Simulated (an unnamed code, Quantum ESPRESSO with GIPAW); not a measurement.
# ZnCl2: relaxing the structure ahead of an NMR calculation, part 2 of 2

Aim: relax the atoms of ZnCl2 and see how far that moves its NMR shieldings.

DFT, LDA, plane-wave PAW (pslibrary 1.0.0 recipes), relaxation.

So far. Step 2 (A first single point): The largest force, 1.38 eV/Å, shows that the atoms would still move at this level, mesh and basis. At -10.1 GPa the cell is away from the equilibrium volume of this level: left free, it would shrink.

The database entry behind the starting cell has ideal inner coordinates that were not refined, so it need not match the best structure at ambient conditions.

## (3) Relaxing the atoms

The atoms that the input leaves free are moved downhill until their forces fall under the threshold; the cell stays fixed.

Contents of relax.in:

```
&control
  calculation = 'relax'
  prefix = 'x'
  outdir = './tmp/'
  pseudo_dir = './'
  nstep = 50
  forc_conv_thr = 6.0d-04
  etot_conv_thr = 1.0d-05
/
&system
  ibrav = 0
  nat = 3
  ntyp = 2
  ecutwfc = 50
  ecutrho = 330
  nbnd = 13
/
&electrons
  conv_thr = 1.0d-08
  mixing_beta = 0.7
  electron_maxstep = 100
/
&ions
/
ATOMIC_SPECIES
  Zn 65.380 Zn.lda-dn-kjpaw_psl.1.0.0-gipaw.UPF
  Cl 35.450 Cl.lda-n-kjpaw_psl.1.0.0-gipaw.UPF
CELL_PARAMETERS angstrom
  1.88700000 1.08945996 5.92166667
  -1.88700000 1.08945996 5.92166667
  0.00000000 -2.17891992 5.92166667
ATOMIC_POSITIONS crystal
  Zn 0.00000000 0.00000000 0.00000000
  Cl 0.75000000 0.75000000 0.75000000
  Cl 0.25000000 0.25000000 0.25000000
K_POINTS automatic
  5 5 5 0 0 0
```

Started as:

```console
> mpirun -np 2 pw.x -nk 2 -in relax.in > relax.out
```

The program printed:

```text
using ibrav=0 with symmetry is DISCOURAGED, use correct ibrav instead

     bravais-lattice index     =            0
     lattice parameter (alat)  =      11.9238  a.u.
     unit-cell volume          =     492.9183 (a.u.)^3
     number of atoms/cell      =            3
     number of atomic types    =            2
     number of electrons       =        26.00
     number of Kohn-Sham states=           13
     kinetic-energy cutoff     =      50.0000  Ry
     charge density cutoff     =     330.0000  Ry
     scf convergence threshold =      1.0E-08
     mixing beta               =       0.7000
     number of iterations used =            8  plain     mixing
     energy convergence thresh.=      1.0E-05
     force convergence thresh. =      6.0E-04
     Exchange-correlation= SLA-PZ-NOGX-NOGC
                           (   1   1   0   0   0   0   0)
     nstep                     =           50

     celldm(1)=  11.923832  celldm(2)=   0.000000  celldm(3)=   0.000000
     celldm(4)=   0.000000  celldm(5)=   0.000000  celldm(6)=   0.000000

     crystal axes: (cart. coord. in units of alat)
               a(1) = (   0.299058   0.172661   0.938484 )
               a(2) = (  -0.299058   0.172661   0.938484 )
               a(3) = (   0.000000  -0.345322   0.938484 )

     reciprocal axes: (cart. coord. in units 2 pi/alat)
               b(1) = (  1.671918  0.965283  0.355183 )
               b(2) = ( -1.671918  0.965283  0.355183 )
               b(3) = (  0.000000 -1.930565  0.355183 )

     PseudoPot. # 1 for Zn read from file:
     ./Zn.lda-dn-kjpaw_psl.1.0.0-gipaw.UPF

     PseudoPot. # 2 for Cl read from file:
     ./Cl.lda-n-kjpaw_psl.1.0.0-gipaw.UPF

     atomic species   valence    mass     pseudopotential
     Zn               12.00    65.38000     Zn( 1.00)
     Cl                7.00    35.45000     Cl( 1.00)

     12 Sym. Ops., with inversion, found

   Cartesian axes

     site n.     atom                  positions (alat units)
         1        Zn     tau(   1) = (   0.0000000   0.0000000   0.0000000  )
         2        Cl     tau(   2) = (   0.0000000   0.0000000   2.1115896  )
         3        Cl     tau(   3) = (   0.0000000   0.0000000   0.7038632  )

     number of k points=    19
                       cart. coord. in units 2pi/alat
        k(    1) = (   0.0000000   0.0000000   0.0000000), wk =   0.0160000
        k(    2) = (   0.0000000  -0.3861130   0.0710365), wk =   0.0960000
        k(    3) = (   0.0000000  -0.7722260   0.1420731), wk =   0.0960000
        k(    4) = (  -0.3343837  -0.1930565   0.1420731), wk =   0.0960000
        k(    5) = (  -0.3343837  -0.5791695   0.2131096), wk =   0.1920000
        k(    6) = (  -0.3343837   0.9652825  -0.0710365), wk =   0.1920000
        k(    7) = (  -0.3343837   0.5791695   0.0000000), wk =   0.0960000
        k(    8) = (  -0.6687674  -0.3861130   0.2841461), wk =   0.0960000
        k(    9) = (  -0.6687674   1.1583390   0.0000000), wk =   0.0960000
        k(   10) = (   0.0000000   0.0000000   0.2131096), wk =   0.0320000
[...]
k(   15) = (  -0.3343837   1.3513955   0.0710365), wk =   0.1920000
        k(   16) = (  -0.3343837   0.9652825   0.1420731), wk =   0.1920000
        k(   17) = (   1.0031510   0.5791695  -0.2131096), wk =   0.0960000
        k(   18) = (   0.0000000   0.0000000   0.4262192), wk =   0.0320000
        k(   19) = (  -0.0000000   1.5444520   0.1420731), wk =   0.0960000

     Dense  grid:    49973 G-vectors     FFT dimensions: (  72,  72,  72)

     Smooth grid:    23487 G-vectors     FFT dimensions: (  54,  54,  54)

     Check: negative core charge=   -0.000001

     Initial potential from superposition of free atoms

     starting charge      25.9973, renormalised to      26.0000
     Starting wfcs are   17 randomized atomic wfcs

     Self-consistent Calculation

     iteration #  1     ecut=    50.00 Ry     beta= 0.70
     Davidson diagonalization with overlap
     ethr =  1.00E-02,  avg # of iterations =  1.1

     Threshold (ethr) on eigenvalues was too large:
     Diagonalizing with lowered threshold

     Davidson diagonalization with overlap
     ethr =  3.14E-04,  avg # of iterations =  3.2

     total energy              =    -391.82477836 Ry
     estimated scf accuracy    <       0.06842290 Ry

     iteration #  2     ecut=    50.00 Ry     beta= 0.70
     Davidson diagonalization with overlap
     ethr =  2.63E-04,  avg # of iterations =  5.1

     total energy              =    -391.84310670 Ry
     estimated scf accuracy    <       0.03601482 Ry

     iteration #  3     ecut=    50.00 Ry     beta= 0.70
     Davidson diagonalization with overlap
     ethr =  1.39E-04,  avg # of iterations =  3.4

     total energy              =    -391.85008434 Ry
     estimated scf accuracy    <       0.00066489 Ry

     iteration #  4     ecut=    50.00 Ry     beta= 0.70
     Davidson diagonalization with overlap
     ethr =  2.56E-06,  avg # of iterations =  4.3

     total energy              =    -391.85044285 Ry
     estimated scf accuracy    <       0.00024609 Ry

     iteration #  5     ecut=    50.00 Ry     beta= 0.70
     Davidson diagonalization with overlap
     ethr =  9.46E-07,  avg # of iterations =  2.3

     total energy              =    -391.85048295 Ry
[...]
Self-consistent Calculation

[...]
End of self-consistent calculation
     [one-electron energies left out]

!    total energy              =    -391.87741910 Ry
     total all-electron energy =     -5427.779011 Ry
[...]
The total energy is the sum of the following terms:
     one-electron contribution =    -134.87770810 Ry
     hartree contribution      =      87.98602284 Ry
     xc contribution           =     -67.87569446 Ry
     ewald contribution        =    -100.74683154 Ry
     one-center paw contrib.   =    -176.36320784 Ry

     convergence has been achieved in   9 iterations

     Forces acting on atoms (cartesian axes, Ry/au):

[...]
Total force =     0.003402     Total SCF correction =     0.000111
     Energy error            =      2.5E-03 Ry
     Gradient error          =      2.4E-03 Ry/Bohr

     number of scf cycles    =   6
     number of bfgs steps    =   5

     energy             old  =    -391.8749622181 Ry
     energy             new  =    -391.8774190976 Ry

     CASE: energy            _new < energy            _old

     new trust radius        =       0.0182221037 bohr
     new conv_thr            =       0.0000000004 Ry

ATOMIC_POSITIONS (crystal)
[...]
XML data file
     NEW-OLD atomic charge density approx. for the potential

     Check: negative core charge=   -0.000001

     Self-consistent Calculation

[...]
Threshold (ethr) on eigenvalues was too large:
     Diagonalizing with lowered threshold

[...]
total energy              =    -391.87746251 Ry
[...]
total energy              =    -391.87746258 Ry
[...]
iteration #  6     ecut=    50.00 Ry     beta= 0.70
[...]
total energy              =    -391.87746258 Ry
     estimated scf accuracy    <          2.1E-09 Ry

     iteration #  7     ecut=    50.00 Ry     beta= 0.70
     Davidson diagonalization with overlap
     ethr =  7.92E-12,  avg # of iterations =  2.1

     End of self-consistent calculation
     [one-electron energies left out]

!    total energy              =    -391.87746258 Ry
     total all-electron energy =     -5427.779054 Ry
     estimated scf accuracy    <          4.3E-11 Ry

     The total energy is the sum of the following terms:
     one-electron contribution =    -134.09607147 Ry
     hartree contribution      =      87.59537128 Ry
     xc contribution           =     -67.86885586 Ry
     ewald contribution        =    -101.14526443 Ry
     one-center paw contrib.   =    -176.36264210 Ry

     convergence has been achieved in   7 iterations

     Forces acting on atoms (cartesian axes, Ry/au):

[...]
atom    2 type  2   force =     0.00000000   -0.00000000   -0.00012267
     atom    3 type  2   force =     0.00000000   -0.00000000    0.00012267

     Total force =     0.000173     Total SCF correction =     0.000023
     SCF correction compared to forces is large: reduce conv_thr to get better values
     Energy error            =      4.3E-05 Ry
     Gradient error          =      1.2E-04 Ry/Bohr

     number of scf cycles    =   7
     number of bfgs steps    =   6

     energy             old  =    -391.8774190976 Ry
     energy             new  =    -391.8774625814 Ry

     CASE: energy            _new < energy            _old

     new trust radius        =       0.0008842310 bohr
     new conv_thr            =            1.0E-10 Ry

ATOMIC_POSITIONS (crystal)
[...]
Cl               0.7359806618        0.7359806618        0.7359806618
Cl               0.2640193382        0.2640193382        0.2640193382

     XML data file
     NEW-OLD atomic charge density approx. for the potential

     Check: negative core charge=   -0.000001

     Self-consistent Calculation

     iteration #  1     ecut=    50.00 Ry     beta= 0.70
     Davidson diagonalization with overlap
     ethr =  1.00E-06,  avg # of iterations =  2.0

     Threshold (ethr) on eigenvalues was too large:
     Diagonalizing with lowered threshold

     Davidson diagonalization with overlap
     ethr =  1.36E-09,  avg # of iterations =  5.4

     total energy              =    -391.87746339 Ry
     estimated scf accuracy    <       0.00000001 Ry

     iteration #  2     ecut=    50.00 Ry     beta= 0.70
     Davidson diagonalization with overlap
     ethr =  4.77E-11,  avg # of iterations =  3.3

     total energy              =    -391.87746339 Ry
     estimated scf accuracy    <          5.9E-10 Ry

     iteration #  3     ecut=    50.00 Ry     beta= 0.70
     Davidson diagonalization with overlap
     ethr =  2.28E-12,  avg # of iterations =  3.1

     End of self-consistent calculation
     [one-electron energies left out]

!    total energy              =    -391.87746339 Ry
     total all-electron energy =     -5427.779055 Ry
     estimated scf accuracy    <          9.0E-11 Ry

     The total energy is the sum of the following terms:
     one-electron contribution =    -134.13380567 Ry
     hartree contribution      =      87.61418728 Ry
     xc contribution           =     -67.86918102 Ry
     ewald contribution        =    -101.12599447 Ry
     one-center paw contrib.   =    -176.36266951 Ry

     convergence has been achieved in   3 iterations

     Forces acting on atoms (cartesian axes, Ry/au):

     atom    1 type  1   force =    -0.00000000   -0.00000000   -0.00000000
     atom    2 type  2   force =     0.00000000    0.00000000    0.00001139
     atom    3 type  2   force =     0.00000000   -0.00000000   -0.00001139

     Total force =     0.000016     Total SCF correction =     0.000001
     Energy error            =      8.1E-07 Ry
     Gradient error          =      1.1E-05 Ry/Bohr

     bfgs converged in   8 scf cycles and   7 bfgs steps
     (criteria: energy <  1.0E-05 Ry, force <  6.0E-04 Ry/Bohr)

     End of BFGS Geometry Optimization

     Final energy             =    -391.8774633933 Ry

     File ./tmp/x.bfgs deleted, as requested
Begin final coordinates

ATOMIC_POSITIONS (crystal)
Zn               0.0000000000        0.0000000000       -0.0000000000
Cl               0.7359806618        0.7359806618        0.7359806618
Cl               0.2640193382        0.2640193382        0.2640193382
End final coordinates

     XML data file, charge density, pseudopotentials, collected wavefunctions

   JOB DONE.
```

Relaxation path:

| step | energy less that of the first step (eV) | largest force (eV/Å) |
| --- | --- | --- |
| 1 | 0.0000 | 1.3781 |
| 2 | -0.0745 | 1.2487 |
| 3 | -0.1479 | 1.0997 |
| 4 | -0.2397 | 0.8589 |
| 5 | -0.3330 | 0.4619 |
| 6 | -0.3664 | 0.0618 |
| 7 | -0.3670 | 0.0032 |
| 8 | -0.3670 | 0.0003 |

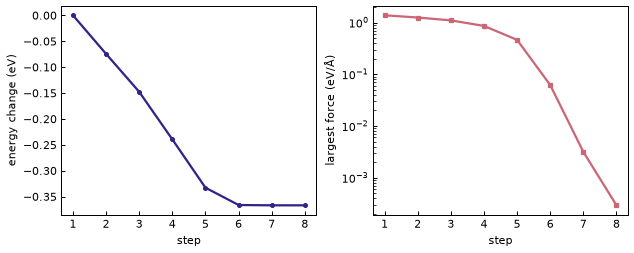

Energy and largest force along the relaxation.

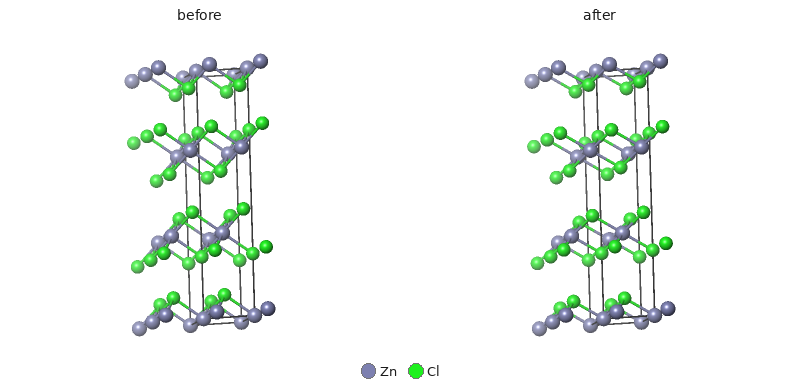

Before and after, at one scale. Bonds to atoms that aren't drawn are left out.

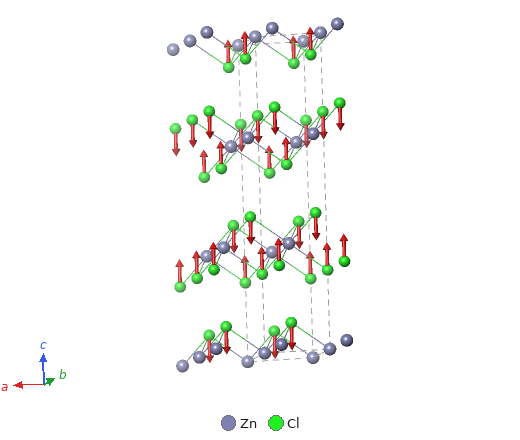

Displacements in the relaxation, exaggerated; the longest in the cell stands for 0.25 Å. Bonds to atoms that aren't drawn are left out. 2×2×1 conventional cells are drawn. Some periodic images of atoms are drawn too.

The atoms that moved most (Å):

```csv
atom,dx,dy,dz,length
Cl2,0.000,0.000,-0.249,0.249
Cl3,0.000,0.000,0.249,0.249
```

Final coordinates:

```cif
data_structure
_symmetry_space_group_name_H-M 'P 1'
_symmetry_Int_Tables_number 1
_cell_length_a 6.3098
_cell_length_b 6.3098
_cell_length_c 6.3098
_cell_angle_alpha 34.802
_cell_angle_beta 34.802
_cell_angle_gamma 34.802
_cell_volume 73.04
loop_
_atom_site_label
_atom_site_type_symbol
_atom_site_fract_x
_atom_site_fract_y
_atom_site_fract_z
_atom_site_occupancy
Zn1 Zn 0.00000 0.00000 0.00000 1
Cl2 Cl 0.73598 0.73598 0.73598 1
Cl3 Cl 0.26402 0.26402 0.26402 1
```

The relaxation ends 122 meV an atom lower, with a largest force of 2.9e-4 eV/Å.

## (4) Shieldings on the relaxed structure

The current that a uniform magnetic field induces gives the shielding at each nucleus.

pw.x and gipaw.x (a patched development version of Quantum ESPRESSO), LDA, 55 Ry, mesh 6×6×6.

Contents of nmr.in:

```
&inputgipaw
  job = 'nmr'
  prefix = 'x'
  tmp_dir = './tmp/'
  restart_mode = 'from_scratch'
  verbosity = 'low'
  q_gipaw = 0.01
  spline_ps = .true.
  conv_threshold = 1.0d-14
  use_nmr_macroscopic_shape = .true.
  pawproj(1) = .true.
  pawproj(2) = .true.
/
```

Started as:

```console
> mpirun -np 2 gipaw.x -nk 2 -in nmr.in > nmr.out
```

The program printed:

```text
[banner, memory and clock lines left out]
[a note of our patched build left out]

     Parallelizing q-star over 1 images

     IMPORTANT: XC functional enforced from input :
     Exchange-correlation= PZ
                           (   1   1   0   0   0   0   0)
     Any further DFT definition will be discarded
     Please, verify this is what you really want

     Check: negative core charge=   -0.000001
[...]
WARNING: some symmetry operations do not permute x, y and z, so the susceptibility and the shape term are
     wrong: all shieldings move alike (in wurtzite BN nosym gave 13 and 6 ppm more at 3 and 6 points an axis).
     Run pw.x with nosym, and raise the mesh until the susceptibility stays

     alpha_pv=     28.0924 eV

     spline_ps is .false., expect some extrapolation errors

     q-space interpolation up to    66.00 Rydberg

     GIPAW job: nmr
     NMR macroscopic correction: yes
             0.6667          0.0000          0.0000
             0.0000          0.6667          0.0000
             0.0000          0.0000          0.6667
[...]
Atom  2  Cl  pos: ( -0.000000 -0.000000  2.072119)  para_oo sigma:          -1.65
[...]
Atom  3  Cl  pos: ( -0.000000 -0.000000  0.743334)  para_oo sigma:          -1.65
[...]
Paramagnetic US L_R Q_R contribution in ppm:

     Atom  1  Zn  pos: (  0.000000  0.000000  0.000000)  para_lq sigma:       -1767.04
[...]
Atom  2  Cl  pos: ( -0.000000 -0.000000  2.072119)  para_lq sigma:         171.68
[...]
Atom  3  Cl  pos: ( -0.000000 -0.000000  0.743334)  para_lq sigma:         171.68
[...]
Total NMR chemical shifts in ppm: ---------------------------------------
     (adopting the Simpson convention for anisotropy and asymmetry)-----------

     Atom  1  Zn  pos: (  0.000000  0.000000  0.000000)  Total sigma:        1615.00
[...]
Zn      1    anisotropy:    -71.18    eta:    0.0000
[...]
Atom  2  Cl  pos: ( -0.000000 -0.000000  2.072119)  Total sigma:         477.18
[...]
Cl      2    anisotropy:   -140.56    eta:    0.0000
[...]
Atom  3  Cl  pos: ( -0.000000 -0.000000  0.743334)  Total sigma:         477.18
[...]
```

Before and after, with the shape term (8.6 ppm in this log) taken off:

```csv
site,atom no.,mean bond before (Å),after (Å),σ_iso before (ppm),after (ppm)
Zn,1,2.634,2.503,1767.6,1606.4
Cl,2,2.634,2.503,405.7,468.5
```

## (5) What came out

```
σ_iso of Zn : 1606 ppm
σ_iso of Cl : 468.5 ppm
```

What this shows: The largest change of shielding is -161.3 ppm, on Zn. The largest move of an atom is 0.249 Å in the cell's frame. This build of gipaw.x prints that it is not audited and that its numbers are no references by themselves. The session's other runs are not shown; 0 of its 10 runs failed.

[Banner, clock, file and message-heading lines were taken out of the pw.x and gipaw.x logs.]

[Logs are printed without paths, hosts, clocks, repeated set-up lines and the standing remarks that a program may print on its own settings, such as how far it seeks lower states.]

[Hosts, paths, dates, database ids (printed as entryN), source tags and the programs' standing remarks are cut or masked in the printed files.]

[This study's Quantum ESPRESSO runs used a patched development version (8.0dev).]
